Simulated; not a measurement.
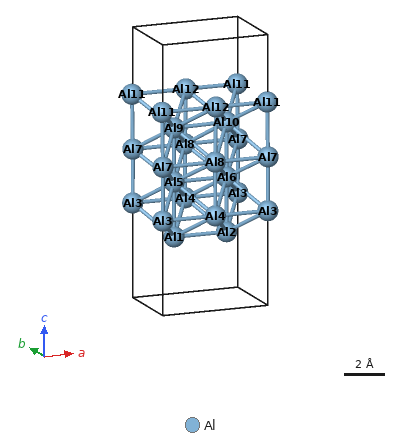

Fig. 1: The input geometry (ball-and-stick view of the cell of the calculation, with the vacuum cut short, seen slightly off an axis; atoms are numbered from 1 in the order of the input). Near neighbours in the crystal (not all of them lie inside the picture): Al has 7 Al at 2.79 to 2.94 Å; Al has 11 Al at 2.80 to 2.89 Å; Al has 12 Al at 2.80 to 2.89 Å.

Single-point calculation, with input and output: Al

The run: single-point calculation of Al (slab, 12 atoms in the cell). Method and program: DFT PBEsol, scalar-relativistic, plane waves, PAW, no spin polarisation.

The structure derives from an entry of the Crystallography Open Database. It belongs to a series of runs on one base structure; here: the slab alone at its places under the adsorbate. Figures and captions count atoms from 1; the log counts them from 0 in places.

Input:
```yaml
crystal:
  lattice:
    - [5.72467994, 0.0, 0.0]
    - [0.0, 4.04796, 0.0]
    - [0.0, 0.0, 25.3558496683]
  atoms:
    - { symbol: Al, position: [0.25, 0.5, 0.3352283639] }
    - { symbol: Al, position: [0.75, 0.5, 0.3352283639] }
    - { symbol: Al, position: [0.0, 0.0, 0.3916717449] }
    - { symbol: Al, position: [0.5, 0.0, 0.3916717449] }
    - { symbol: Al, position: [0.25, 0.5, 0.4481151259] }
    - { symbol: Al, position: [0.75, 0.5, 0.4481151259] }
    - { symbol: Al, position: [0.0015586137, 0.0, 0.5022271674] }
    - { symbol: Al, position: [0.4984413863, 0.0, 0.5022271674] }
    - { symbol: Al, position: [0.25, 0.5, 0.5591308403] }
    - { symbol: Al, position: [0.75, 0.5, 0.5606332211] }
    - { symbol: Al, position: [-0.0066063166, 0.0, 0.615144614] }
    - { symbol: Al, position: [0.5066063166, 0.0, 0.615144614] }
basis:
  ecutwfc: 420
  fft_grid_basis: typed
kpoints:
  mp_grid: { grid: [5, 6, 1] }
hamiltonian:
  xc: pbesol
scf:
  occupations: { method: gaussian, width: 0.1 }
output:
  forces: true
  eigenvalues: true
  write_density: true
  volumetric_format: npy
efield:
  axis: 3
  dipole_correction: true
  ramp_width: 0.04
```

Machine: 4 threads of Intel Xeon (Granite Rapids), 192 GiB of memory available, shared host.

Command:
```bash
dft run input.yaml --threads 4 --pin off --max-ram 5898MiB --backend cpu --events-out ev --progress --plain --runs-dir out
```

Log:
```
Engine: dft, x86_64-unknown-linux-gnu
Pseudopotentials: kind: paw
Pseudopotential: Al, paw, valence charge 3, recommended cutoff 420 eV (normal), Al.paw
Functional definition: PBEsol
  exchange = pbesol_x
  correlation = pbesol_c
Crystal: 12 atoms, lattice volume = 587.578 Å³
Basis set: ecut = 420 eV, 11531 PW (Γ), exchange–correlation on 80×60×360 points (8 copies of the dense FFT grid, shifted against one another)
Bands: 30, of which v1, the nominal top of the filled ones, is band 18 counted from 1 (17 counted from 0)
Symmetry: 4 space group operations
Space group: Pmm2 (ITA 25), of the structure as read, at distance tolerance 8.4e-5 Å
k-points: 12 of 30
Non-local potential: Al, projectors of the file, l = 0: 2, l = 1: 2, l = 2: 1
PAW form: soft (Blöchl's): semilocal exchange-correlation on the pseudo side does not see the compensation charge
PAW frozen core: Al, regenerated for the run's functional, and the local potential with it (the file was generated under x = pbe(κ = 0.804, μ = 0.2195149727645171), c = pbe(β = 0.06672455060314922))
PAW one-centre angular grid: Al, 110 points (default); XC on 64 Gauss nodes
Initial density: superposition of atomic densities (neutral atoms: chi_scale 0, normalization atom), corrected by the library's trained network
Initial wavefunctions: pseudopotential atomic-orbital guess
Functional: x = pbesol(κ = 0.804, μ = 0.12345679012345678), c = pbesol(β = 0.046)
SCF iter   1: F=—  HF=-6291.122700 eV  |F-HF|=—  |Δ(HF+E_count)|=         —  Δρ=1.40e-3  dr2=5.36e-2  ethr=1.77e-3  p=0.000 e·Å  D=1.24e-5 V/Å  ΔV_dip=-0.00 eV  dr2_dipole=3.86e-5  V_vac-E_F(+/−)=4.05/4.05 eV  ⟨swp⟩=10.7  Hψ=2325  notcnv=0
efield: sawtooth ramp at fractional position 0.9552 (placed from the atoms, in the widest stretch of the axis that holds none; the zero of the levels goes with the place), width 0.0400; the density the first Hamiltonian is built on has a dipole p = 0.000 e·Å; the dipole correction subtracts the counter field D = 1.24e-5 V/Å, which shifts the + side's vacuum level by -0.00 eV against the − side's; the planar-averaged density in the ramp window peaks in size at 2.8e-6 e/Å³
preconditioner: auto → LDOS  [metal: Δε(μ)=0.010 eV  Ē_g=6.088 eV  σ=0.100 eV  W_gap=0.06  n_scr=44 (ndim 8)  ℏωp=9.2 eV  f_vac=0.536  D(μ)=5.64/eV (n_scr^D=20)  β→1.0]
SCF iter   2: F=—  HF=-6291.119583 eV  |F-HF|=—  |Δ(HF+E_count)|=   3.12e-3  Δρ=4.48e-4  dr2=2.25e-3  ethr=1.49e-4  p=0.000 e·Å  D=5.52e-5 V/Å  ΔV_dip=-0.00 eV  dr2_dipole=1.91e-5  V_vac-E_F(+/−)=4.01/4.01 eV  ⟨swp⟩=2.2  Hψ=605  notcnv=0  defer=11
SCF iter   3: F=—  HF=-6291.119877 eV  |F-HF|=—  |Δ(HF+E_count)|=   2.94e-4  Δρ=1.46e-4  dr2=5.27e-4  ethr=6.25e-6  p=0.001 e·Å  D=1.92e-4 V/Å  ΔV_dip=-0.00 eV  dr2_dipole=1.04e-6  V_vac-E_F(+/−)=4.01/4.02 eV  ⟨swp⟩=2.1  Hψ=541  notcnv=0  defer=11
SCF iter   4: F=—  HF=-6291.119861 eV  |F-HF|=—  |Δ(HF+E_count)|=   1.55e-5  Δρ=4.29e-5  dr2=4.77e-5  ethr=1.46e-6  p=0.001 e·Å  D=1.80e-4 V/Å  ΔV_dip=-0.00 eV  dr2_dipole=4.80e-9  V_vac-E_F(+/−)=4.00/4.01 eV  ⟨swp⟩=2.6  Hψ=512  notcnv=0  defer=11
SCF iter   5: F=—  HF=-6291.119930 eV  |F-HF|=—  |Δ(HF+E_count)|=   6.89e-5  Δρ=1.12e-5  dr2=3.46e-6  ethr=1.32e-7  p=0.001 e·Å  D=1.89e-4 V/Å  ΔV_dip=-0.00 eV  dr2_dipole=8.10e-12  V_vac-E_F(+/−)=4.00/4.01 eV  ⟨swp⟩=2.1  Hψ=416  notcnv=0  defer=11
SCF iter   6: F=-6291.119931 eV  HF=-6291.119931 eV  |F-HF|=3.81e-8  |Δ(HF+E_count)|=   8.10e-7  Δρ=1.66e-6  dr2=4.49e-8  ethr=2.78e-10  p=0.001 e·Å  D=1.92e-4 V/Å  ΔV_dip=-0.00 eV  dr2_dipole=2.05e-12  V_vac-E_F(+/−)=4.00/4.01 eV  ⟨swp⟩=16.7  Hψ=2546  notcnv=0
SCF 1 converged in 6 iterations: F = -6291.119931 eV  dr2 = 4.49e-8
  greatest PAW one-centre occupation: 0.489 electrons in one spin orbital (limit 2), on the Al atom at site 1 (counted from 0), in its partial waves of l = 0
SCF converged after 6 iterations
Free energy (F): -6291.119931 eV
Harris-Foulkes:  -6291.119931 eV  (|F-HF|=3.81e-8)
Internal energy: -6291.092311 eV  (E = F + TS)
E sigma→0 (E₀):  -6291.106121 eV
Entropy (-TS):   -0.027620 eV (-2.302 meV/atom)
Fermi energy:    0.057619 eV
Dipole field:    D = 0.000191 V/Å  (p = 0.000619 e·Å, saw-weighted, corrected)
Work function:   Φ+ = 4.0014 eV   Φ− = 4.0062 eV
Levels:          The Fermi level and band energies are counted from a zero that moves with the ramp; work functions are not
--- Per-component energies (eV) ---
  E_band       = -145.861891
  E_kinetic    = 259.520837
  E_local      = -9198.566689  (includes V_loc(G=0)·N_el)
  E_nonlocal   = 126.471248
  E_hartree    = 4523.920687
  E_xc         = -463.940828
  E_vxc        = -338.169844  (∫ρ·V_xc dr)
  E_paw        = -5455.936588  (= ΣΔE_a)
  E_vpaw       = -42.945965  (= ΣTr[D̂ρ^β])
  E_aug_tail   = -0.000029  (compensation charges beyond the density's cutoff)
  E_efield     = 0.000000  (sawtooth field / dipole correction)
  E_vefield    = -0.000033  (∫n·V_field dr)
  E_ewald      = 3917.209384
  E_core_change = 0.229668  (= ΣΔE_core)
  E_smearing   = -0.027620  (= −TS)
  E_closure    = -0.000000  (closes the sum)
  Σ components = -6291.119931   (vs F -6291.119931, Δ=0.00e0)
--- Forces (eV/Å), atoms counted from 1 ---
  atom   1  Al     0.00000000     0.00000000     0.34779216
  atom   2  Al     0.00000000     0.00000000     0.37320053
  atom   3  Al     0.01456328    -0.00000000    -0.24322729
  atom   4  Al    -0.01456328    -0.00000000    -0.24322729
  atom   5  Al     0.00000000    -0.00000000    -0.07748531
  atom   6  Al     0.00000000     0.00000000     0.03868759
  atom   7  Al    -0.08222972     0.00000000     0.09599825
  atom   8  Al     0.08222972     0.00000000     0.09599825
  atom   9  Al     0.00000000     0.00000000     0.26374850
  atom  10  Al     0.00000000     0.00000000     0.01485140
  atom  11  Al     0.24273875    -0.00000000    -0.33317011
  atom  12  Al    -0.24273875    -0.00000000    -0.33317011
  max |Σ_I F_I| component: 3.45e-6 eV/Å
--- Band table (eV; the first three rows and the last of 12) ---
  k-point 0: bands = ["-10.6466", "-9.3208", "-7.4044", "-6.2226", "-6.2139", "-5.0309", "-4.9393", "-4.8976", "-3.0501", "-3.0374", "-2.5341", "-2.4997", "-1.2541", "-1.1286", "-0.6030", "-0.5944", "-0.2128", "0.2400", "0.5671", "1.6291", "1.6406", "1.8335", "1.8398", "2.3581", "2.3728", "2.8537", "2.8699", "3.0737", "3.1594", "3.1772"]
  k-point 1: bands = ["-10.3971", "-9.0749", "-7.1687", "-5.9809", "-5.9723", "-4.8828", "-4.7015", "-4.6791", "-4.4401", "-3.2746", "-2.8239", "-2.8143", "-2.2841", "-1.4072", "-0.5097", "-0.5015", "-0.1509", "-0.1383", "0.1938", "0.9609", "0.9641", "1.2438", "1.3367", "2.0394", "2.0396", "2.4829", "2.7717", "2.8317", "2.8399", "3.8280"]
  k-point 2: bands = ["-9.6515", "-8.3436", "-6.7083", "-6.5076", "-5.3135", "-5.2588", "-5.2506", "-4.2495", "-3.9946", "-3.9748", "-3.2548", "-2.4042", "-2.3864", "-2.2118", "-2.1840", "-2.0090", "-1.0350", "-1.0223", "-0.3964", "0.2100", "0.2171", "0.4927", "0.9995", "1.0088", "2.2636", "2.2649", "2.2849", "3.1190", "3.9290", "3.9494"]
  k-point 11: bands = ["-7.7234", "-7.7058", "-6.8463", "-6.8265", "-6.4429", "-6.4285", "-5.5670", "-5.5562", "-4.5076", "-4.4913", "-3.6431", "-3.6258", "-2.1727", "-2.1655", "-1.3491", "-1.3400", "-0.0020", "0.0114", "0.4943", "0.5128", "1.0613", "1.0686", "1.6269", "1.6347", "2.4017", "2.4250", "3.1449", "3.1649", "3.2807", "3.3095"]
```

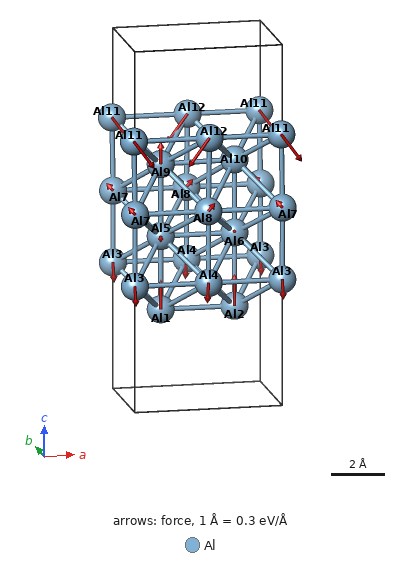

Fig. 2: Forces on the atoms as red arrows (ball-and-stick view of the cell of the calculation, with the vacuum cut short, seen slightly off an axis; atoms are numbered from 1 in the order of the input); the smallest are left out. The largest act on Al11, Al12 (0.41 eV/Å); Al2 (0.37 eV/Å); Al1 (0.35 eV/Å); Al9 (0.26 eV/Å), among others. The geometry is not a stationary point of this energy.

Key numbers:

```json
{"quantity": "outcome", "value": "converged"}
{"quantity": "electrons treated", "value": "36"}
{"quantity": "free energy", "value": "−6291.1199 eV"}
{"quantity": "work function, top face", "value": "4.00 eV"}
{"quantity": "work function, bottom face", "value": "4.01 eV"}
{"quantity": "Fermi energy", "value": "0.058 eV"}
{"quantity": "gap on the k-point mesh", "value": "none (metallic)"}
{"quantity": "work function (upper face)", "value": "4.00 eV"}
{"quantity": "largest force (length of the vector)", "value": "0.412 eV/Å"}
{"quantity": "wall time", "value": "2.6 s (CPU time 9.3 s)"}
{"quantity": "peak memory", "value": "0.82 GiB"}
```
